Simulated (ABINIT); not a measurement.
# Band structure of PbI₂

PbI₂, trigonal, space group P3̄m1 (No. 164); a = 4.555 Å and c = 6.977 Å. These bands were computed with PBE in ABINIT (a plane-wave cutoff of 844 eV). Dots are the computed points. Zero is the top of the valence band.

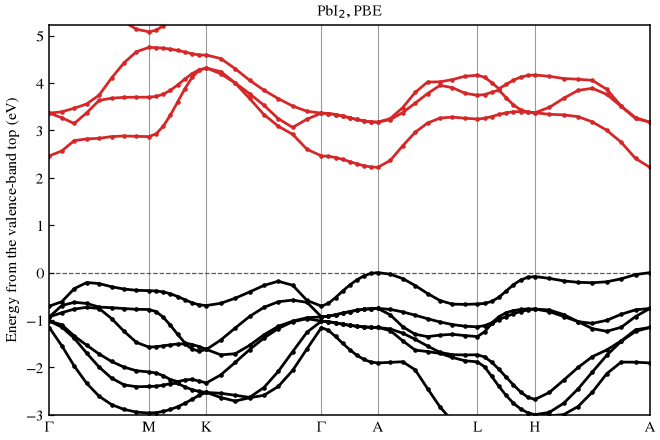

**Where on the path does the valence band peak?** At A.

**Where does the lowest empty state lie?** At A.

**Is the gap on this path direct, and how large is it?** Direct, 2.22 eV.

PBE as a rule gives too small a gap, so the measured one is probably larger. The run leaves out spin–orbit coupling, which for Pb and I splits and shifts bands noticeably.

Wall times in the study that this comes from, which may hold more runs than are used here (ABINIT, PBE, PbI2, 3 atoms, cutoff 31 Ha), all on 4 MPI ranks of Arm Neoverse N1, shared host:

| run | k-mesh | wall time |
| --- | --- | --- |
| SCF | 6×6×4 | 59 s |
| bands | – | 78 s |

Each time is that of one step. Some steps read the files of earlier runs, which need not all be listed here.
